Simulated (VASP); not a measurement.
# Geometry relaxation of BN (part 1 of 2)

The run: geometry relaxation of BN (4 atoms in the cell). Method and program: Kohn-Sham DFT of a periodic cell, LDA, VASP PAW LDA potentials, recommended, no spin polarisation (VASP 6.6.1).

The structure derives from an entry of the Crystallography Open Database.

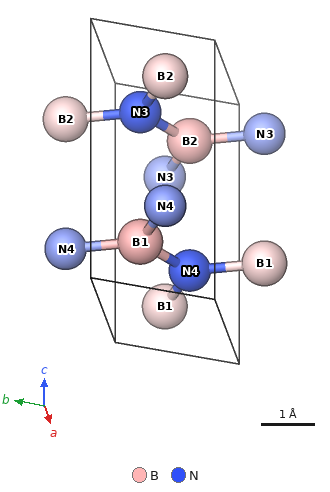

Fig. 1: The input geometry (ball-and-stick view of the cell of the calculation, seen at an oblique angle; neighbours outside the cell are drawn fainter; atoms are numbered from 1 in the order of the input).

INCAR:
```
  ALGO = Normal
  EDIFF = 1E-7
  EDIFFG = -0.002
  ENCUT = 350
  GGA = CA
  IBRION = 2
  ISIF = 4
  ISMEAR = 0
  LASPH = True
  LCHARG = False
  LREAL = False
  LWAVE = False
  NELM = 60
  NSW = 80
  PREC = Accurate
  SIGMA = 0.02
```

KPOINTS:
```
k-points
0
Gamma
  9 9 4
```

POSCAR:
```
BN                                      
1.0
    2.4966902489      0.0000000000     -0.0000000000
   -1.2483451245      2.1621971763     -0.0000000000
    0.0000000000      0.0000000000      5.6881920091
  B               N             
     2     2
Direct
     0.3333333300000021    0.6666666699999979    0.2500000000000000
     0.6666666699999979    0.3333333300000021    0.7500000000000000
     0.3333333300000021    0.6666666699999979    0.7500000000000000
     0.6666666699999979    0.3333333300000021    0.2500000000000000
```

Run on 1 thread of Intel Xeon (Granite Rapids), 64 GiB of memory available, shared host.

Launch command:
```bash
cat potpaw_LDA.64/B/POTCAR potpaw_LDA.64/N/POTCAR > POTCAR
mpirun -np 1 vasp_std > vasp.out
```

OSZICAR:
```
N       E                     dE             d eps       ncg     rms          rms(c)
DAV:   1     0.233979795500E+02    0.23398E+02   -0.70048E+03   896   0.917E+02
DAV:   2    -0.400131961864E+02   -0.63411E+02   -0.59441E+02  1196   0.207E+02
DAV:   3    -0.420906849596E+02   -0.20775E+01   -0.20701E+01  1088   0.380E+01
DAV:   4    -0.421049378937E+02   -0.14253E-01   -0.14247E-01  1056   0.338E+00
DAV:   5    -0.421051223585E+02   -0.18446E-03   -0.18443E-03  1072   0.365E-01    0.110E+01
DAV:   6    -0.389205082693E+02    0.31846E+01   -0.77090E+00   948   0.223E+01    0.518E+00
DAV:   7    -0.385749267475E+02    0.34558E+00   -0.48001E-01  1060   0.547E+00    0.308E+00
DAV:   8    -0.384781949478E+02    0.96732E-01   -0.24438E-01  1016   0.383E+00    0.323E-01
DAV:   9    -0.384756297382E+02    0.25652E-02   -0.84264E-03  1036   0.789E-01    0.165E-01
DAV:  10    -0.384755650571E+02    0.64681E-04   -0.33280E-04  1036   0.178E-01    0.231E-02
DAV:  11    -0.384755689379E+02   -0.38808E-05   -0.43295E-05  1044   0.555E-02    0.179E-02
DAV:  12    -0.384755667263E+02    0.22116E-05   -0.10813E-05  1028   0.270E-02    0.114E-03
DAV:  13    -0.384755667624E+02   -0.36163E-07   -0.28299E-07  1048   0.441E-03
   1 F= -.38475567E+02 E0= -.38475567E+02  d E =-.384756E+02
       N       E                     dE             d eps       ncg     rms          rms(c)
DAV:   1    -0.385092075511E+02   -0.33641E-01   -0.12327E+00   876   0.995E+00    0.715E-01
DAV:   2    -0.384904116326E+02    0.18796E-01   -0.20336E-02  1052   0.118E+00    0.400E-01
DAV:   3    -0.384824249228E+02    0.79867E-02   -0.17096E-02  1068   0.101E+00    0.799E-02
DAV:   4    -0.384823351052E+02    0.89818E-04   -0.64284E-04  1028   0.223E-01    0.258E-02
DAV:   5    -0.384823227783E+02    0.12327E-04   -0.16392E-04  1028   0.103E-01    0.207E-02
DAV:   6    -0.384823138879E+02    0.88903E-05   -0.27485E-05  1000   0.445E-02    0.225E-03
DAV:   7    -0.384823140394E+02   -0.15150E-06   -0.71021E-07  1060   0.703E-03    0.116E-03
DAV:   8    -0.384823140744E+02   -0.34942E-07   -0.72502E-08   616   0.237E-03
   2 F= -.38482314E+02 E0= -.38482314E+02  d E =-.674731E-02
       N       E                     dE             d eps       ncg     rms          rms(c)
DAV:   1    -0.384840425881E+02   -0.17285E-02   -0.55622E-02   884   0.212E+00    0.152E-01
DAV:   2    -0.384832048830E+02    0.83771E-03   -0.93457E-04  1052   0.252E-01    0.851E-02
DAV:   3    -0.384828482649E+02    0.35662E-03   -0.73541E-04  1052   0.209E-01    0.165E-02
DAV:   4    -0.384828441492E+02    0.41157E-05   -0.22709E-05  1028   0.424E-02    0.486E-03
DAV:   5    -0.384828437805E+02    0.36873E-06   -0.47995E-06  1032   0.176E-02    0.382E-03
DAV:   6    -0.384828434466E+02    0.33388E-06   -0.93935E-07   988   0.812E-03    0.483E-04
DAV:   7    -0.384828434270E+02    0.19606E-07   -0.29336E-08   536   0.149E-03
   3 F= -.38482843E+02 E0= -.38482843E+02  d E =-.727666E-02
```

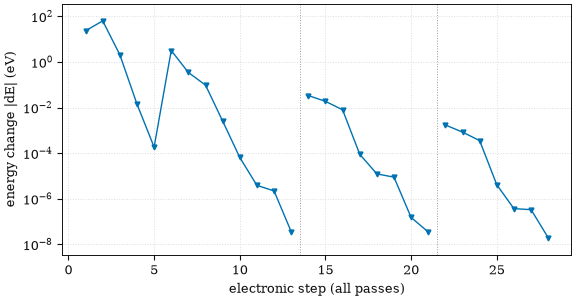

Fig. 2: Convergence of the self-consistent field: energy change |dE| against the electronic step. Each stretch between dotted lines is the SCF of one geometry step of a relaxation. The 3 ionic steps take 7 to 13 electronic steps each. The density is held fixed in the first few steps, and dE rises again when its update begins.

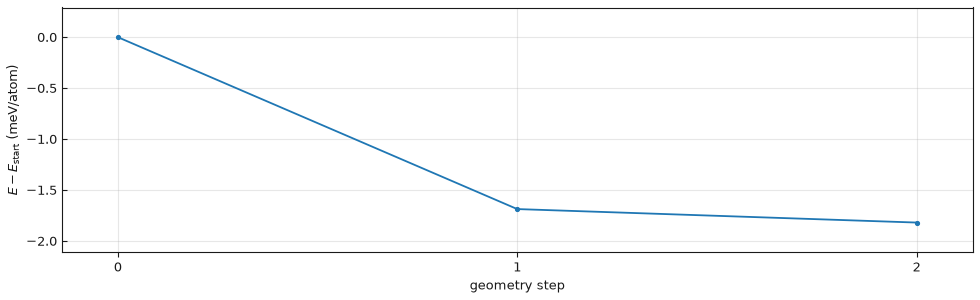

Fig. 3: Progress of the relaxation, step by step (steps are counted from 0).

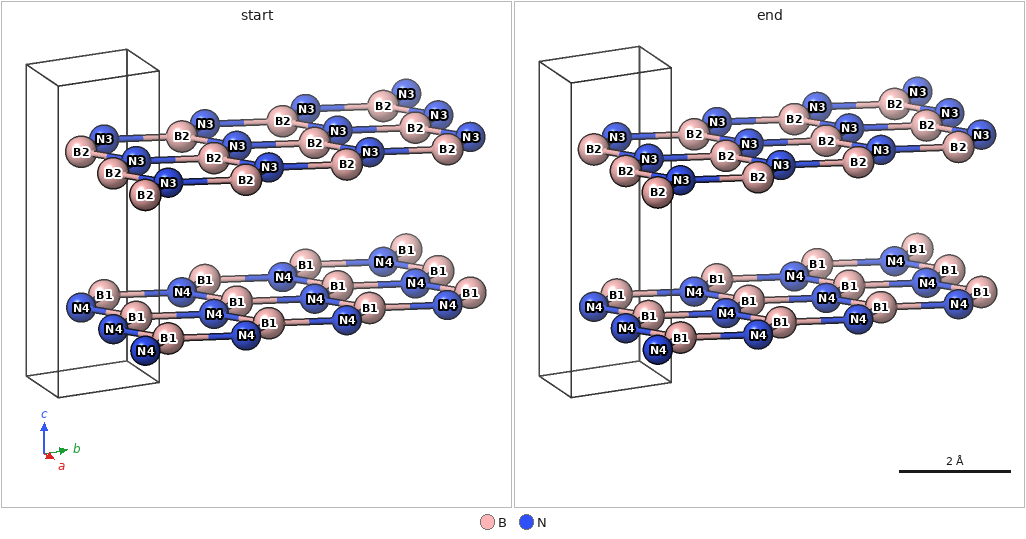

Fig. 4: Before (left) and after (right) the relaxation, at one scale (ball-and-stick view of the cell of the calculation, repeated 3 × 4 × 1, seen slightly off an axis). No atom moves by more than 0.005 Å relative to the cell. The drawn cell changes at constant volume: a = b 2.497 → 2.485 Å (−0.5 %), c 5.688 → 5.743 Å (+1.0 %). Distances before and after: B1–N4 1.441 → 1.435 Å. The space group stays P6_3/mmc (No. 194). Over 2 geometry steps the energy falls by 1.8 meV per atom. All forces vanish by symmetry, so only the cell relaxes. (Atoms are counted from 1 in the order of the input.)

Parts of OUTCAR:
```
EDIFF = 1E-7
   EDIFFG = -0.002
   ENCUT = 350
   GGA = CA
   IBRION = 2
   ISIF = 4
   ISMEAR = 0
   LASPH = True
   LREAL = False
   NELM = 60
   NSW = 80
   PREC = Accurate

 ion  position               nearest neighbor table
   1  0.333  0.667  0.250-   4 1.44   4 1.44   4 1.44
   2  0.667  0.333  0.750-   3 1.44   3 1.44   3 1.44
   3  0.333  0.667  0.750-   2 1.44   2 1.44   2 1.44
   4  0.667  0.333  0.250-   1 1.44   1 1.44   1 1.44

  LATTYP: Found a hexagonal cell.
 ALAT       =     2.4966902489
 C/A-ratio  =     2.2782930368

  Lattice vectors:

 A1 = (   2.4966902489,   0.0000000000,   0.0000000000)
 A2 = (  -1.2483451245,   2.1621971763,   0.0000000000)
 A3 = (   0.0000000000,   0.0000000000,   5.6881920091)

Analysis of symmetry for initial positions (statically):
=====================================================================
 Subroutine PRICEL returns:
 Original cell was already a primitive cell.

 Routine SETGRP: Setting up the symmetry group for a
 hexagonal supercell.

 Subroutine GETGRP returns: Found 24 space group operations
 (whereof 12 operations were pure point group operations)
 out of a pool of 24 trial point group operations.

The static configuration has the point symmetry D_3d.
 The point group associated with its full space group is D_6h.

Analysis of symmetry for dynamics (positions and initial velocities):
=====================================================================
 Subroutine PRICEL returns:
 Original cell was already a primitive cell.

 Routine SETGRP: Setting up the symmetry group for a
 hexagonal supercell.

 Subroutine GETGRP returns: Found 24 space group operations
 (whereof 12 operations were pure point group operations)
 out of a pool of 24 trial point group operations.

The dynamic configuration has the point symmetry D_3d.
 The point group associated with its full space group is D_6h.

 Subroutine INISYM returns: Found 24 space group operations
 (whereof 12 operations are pure point group operations),
 and found     1 'primitive' translations

----------------------------------------------------------------------------------------

                                     Primitive cell

  volume of cell :      30.7068

  direct lattice vectors                    reciprocal lattice vectors
     2.496690249  0.000000000  0.000000000     0.400530262  0.231246255  0.000000000
    -1.248345124  2.162197176  0.000000000     0.000000000  0.462492510  0.000000000
     0.000000000  0.000000000  5.688192009     0.000000000  0.000000000  0.175802786

  length of vectors
     2.496690249  2.496690245  5.688192009     0.462492510  0.462492510  0.175802786

  position of ions in fractional coordinates (direct lattice)
     0.333333330  0.666666670  0.250000000
     0.666666670  0.333333330  0.750000000
     0.333333330  0.666666670  0.750000000
     0.666666670  0.333333330  0.250000000

  ion indices of the primitive-cell ions
   primitive index   ion index
                 1           1
                 2           2
                 3           3
                 4           4

----------------------------------------------------------------------------------------

 KPOINTS: k-points

Automatic generation of k-mesh.
 Grid dimensions read from file:
 generate k-points for:    9    9    4

 Generating k-lattice:

  Cartesian coordinates                     Fractional coordinates (reciprocal lattice)
     0.044503362  0.025694028  0.000000000     0.111111111  0.000000000  0.000000000
     0.000000000  0.051388057  0.000000000     0.000000000  0.111111111  0.000000000
     0.000000000  0.000000000  0.043950696     0.000000000  0.000000000  0.250000000

  Length of vectors
     0.051388057  0.051388057  0.043950696

  Shift w.r.t. Gamma in fractional coordinates (k-lattice)
     0.000000000  0.000000000  0.000000000

 Subroutine IBZKPT returns following result:
 ===========================================

 Found     36 irreducible k-points:

 Following reciprocal coordinates:
            Coordinates               Weight
  0.000000  0.000000  0.000000      1.000000
  0.111111 -0.000000  0.000000      6.000000
  0.222222  0.000000  0.000000      6.000000
  0.333333 -0.000000  0.000000      6.000000
  0.444444  0.000000  0.000000      6.000000
  0.111111  0.111111  0.000000      6.000000
  0.222222  0.111111  0.000000     12.000000
  0.333333  0.111111  0.000000     12.000000
  0.444444  0.111111  0.000000      6.000000
  0.222222  0.222222  0.000000      6.000000
  0.333333  0.222222  0.000000     12.000000
  0.333333  0.333333  0.000000      2.000000
  0.000000  0.000000  0.250000      2.000000
  0.111111 -0.000000  0.250000     12.000000
  0.222222  0.000000  0.250000     12.000000
  0.333333 -0.000000  0.250000     12.000000
  0.444444  0.000000  0.250000     12.000000
  0.111111  0.111111  0.250000     12.000000
  0.222222  0.111111  0.250000     24.000000
  0.333333  0.111111  0.250000     24.000000
  0.444444  0.111111  0.250000     12.000000
  0.222222  0.222222  0.250000     12.000000
  0.333333  0.222222  0.250000     24.000000
  0.333333  0.333333  0.250000      4.000000
 [... further k-points ...]
   k-points           NKPTS =     36   k-points in BZ     NKDIM =     36   number of bands    NBANDS=     12
   number of dos      NEDOS =    301   number of ions     NIONS =      4
   total plane-waves  NPLWV =   9216
   dimension x,y,z NGX =    16 NGY =   16 NGZ =   36
   dimension x,y,z NGXF=    32 NGYF=   32 NGZF=   72
   ions per type =               2   2
   NGX,Y,Z   is equivalent  to a cutoff of  10.65, 10.65, 10.52 a.u.
   NGXF,Y,Z  is equivalent  to a cutoff of  21.31, 21.31, 21.04 a.u.
 SYSTEM =  unknown system
   PREC   = accura    normal or accurate (medium, high low for compatibility)
   ISTART =      0    job   : 0-new  1-cont  2-samecut
   ICHARG =      2    charge: 1-file 2-atom 10-const
   ISPIN  =      1    spin polarized calculation?
   LNONCOLLINEAR =      F non collinear calculations
   LSORBIT =      F    spin-orbit coupling
   LASPH  =      T    aspherical Exc in radial PAW
   ENCUT  =  350.0 eV  25.72 Ry    5.07 a.u.   3.81  3.81  8.68*2*pi/ulx,y,z
   NELM   =     60;   NELMIN=  2; NELMDL= -5     # of ELM steps
   EDIFF  = 0.1E-06   stopping-criterion for ELM
   LREAL  =      F    real-space projection
   EDIFFG = -.2E-02   stopping-criterion for IOM
   NSW    =     80    number of steps for IOM
   IBRION =      2    ionic relax: 0-MD 1-quasi-New 2-CG
   NFREE  =      1    steps in history (QN), initial steepest desc. (CG)
   ISIF   =      4    stress and relaxation
   ISYM   =      2    0-nonsym 1-usesym 2-fastsym
   POTIM  = 0.5000    time-step for ionic-motion
   TEBEG  =    0.0;   TEEND  =   0.0 temperature during run
   PSTRESS=    0.0 pullay stress
   NELECT =      16.0000    total number of electrons
   NUPDOWN=      -1.0000    fix difference up-down
   EMIN   =  10.00;   EMAX   =-10.00  energy-range for DOS
   EFERMI =   0.00;   METHOD = LEGACY
   ISMEAR =     0;   SIGMA  =   0.02  broadening in eV -4-tet -1-fermi 0-gaus
   EFERMI_NEDOS =   21; number of points for ismear=-14 and -15
   IALGO  =     38    algorithm
   IMIX   =      4    mixing-type and parameters
     AMIX     =   0.40;   BMIX     =  1.00
     AMIX_MAG =   1.60;   BMIX_MAG =  1.00
  volume/ion in A,a.u.               =       7.68        51.80
  Fermi-wavevector in a.u.,A,eV,Ry     =   1.317357  2.489443 23.611945  1.735429
  Thomas-Fermi vector in A             =   2.447404
   LORBIT       =      0    0 simple, 1 ext, 2 COOP (PROOUT), +10 PAW based schemes
   GGA     = CA    functional components
   LHFCALC =     F    Hartree Fock is set to
   AEXX    =    0.0000 exact exchange contribution
   IVDW    =     0    specifies the selected vdW correction
   LEPSILON=     F    determine dielectric tensor
   LRPA    =     F    only Hartree local field effects (RPA)
 conjugate gradient relaxation of ions
 non-spin polarized calculation
 Gauss-broadening in eV      SIGMA  =   0.02
  energy-cutoff  :      350.00
  volume of cell :       30.71
 maximum number of plane-waves:       474
```

Cost: the LDA cell relaxation behind this (4 atoms in its input) needed 5.1 s of wall time on one MPI rank of Intel Xeon 6975P-C (Granite Rapids). The machine was shared with other jobs, which can slow a run.
